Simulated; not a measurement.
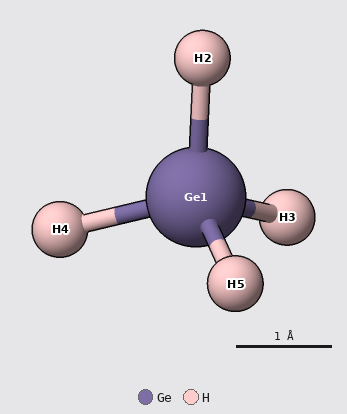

The structure as given in the input (ball-and-stick view, seen at a tilt; atoms are numbered from 1 in the order of the input). Sticks mark near contacts.

## Run report: GeH4, single-point calculation

System: GeH4.
Method: RHF-MP2, frozen core/def2-QZVPPD.

The geometry is one partner of a complex, in the basis of both. The input adds 3 ghost centres (basis functions without nuclei or electrons, not drawn) at the places of a partner molecule, so the energy is that in the basis of the pair. The geometry comes from this level: PBE0-D4/def2-TZVP.

Input:
```yaml
crystal:
  periodic: [false, false, false]
  atoms:
    - {symbol: Ge, position_ang: [0.016920, -0.163855, 1.450841]}
    - {symbol: H, position_ang: [-0.151603, -0.928890, 2.770186]}
    - {symbol: H, position_ang: [1.476365, 0.278862, 1.292955]}
    - {symbol: H, position_ang: [-0.902989, 1.062707, 1.443191]}
    - {symbol: H, position_ang: [-0.361998, -1.091263, 0.285340]}
basis:
  gaussian:
    orbitals: "def2-QZVPPD.json"
    ghost_atoms:
      - {symbol: O, position_ang: [-0.344549, -0.669946, -2.990390]}
      - {symbol: C, position_ang: [-0.025711, 0.280381, -2.414137]}
      - {symbol: O, position_ang: [0.293465, 1.231902, -1.837985]}
correlation: {method: mp2}
```

Launched with:
```bash
dft run in.yaml --threads 4 --pin off --events-out ev --progress --plain --max-ram 9574MiB
```

Output:
```
Functional definition: HF
  name "HF"
  cite "Fock, Z. Phys. 61, 126 (1930) doi:10.1007/BF01340294"
  parent pbe
  exchange = exact_x
  correlation = 0
2566 factors; integrals over basis functions are off by at most 8.4e-4 eV
mean field evaluation 1: about -56537.1119 eV, gradient 1.0e1 eV
mean field evaluation 2: about -56537.1252 eV, gradient 1.0e1 eV
mean field evaluation 4: about -56537.6830 eV, gradient 2.4e0 eV
mean field evaluation 8: about -56537.6899 eV, gradient 1.4e-4 eV
mean field -56537.68988187 eV, -2077.7217805360 hartree, gradient 4.2e-6 eV, S^2 0.000000; 0 other end points of the search recorded, 0 dependent functions left out
9 core orbitals not correlated: weight in the atoms' cores, before any rotation towards them, 1.000 or more for the frozen orbitals, at most 0.000 for the correlated occupied ones
reference -56537.68988187 eV, -2077.7217805360 hartree; 9, 9 occupied and 404, 404 virtual orbitals, 2566 factors
second order -14.80305993 eV of doubles, -0.00000000 eV of singles
Total energy: -56552.49294180 eV, -2078.2657829546 hartree
```

Summary:

```csv
quantity,value
outcome,converged
total energy,−56552.4929 eV
mean-field energy,−56537.6899 eV
SCF solution under orbital rotations,stable
hardware,"4 threads of Arm Neoverse V2, 23 GiB of memory available, shared host"
wall time,9 s (CPU time 34 s)
peak memory,2 GiB
```
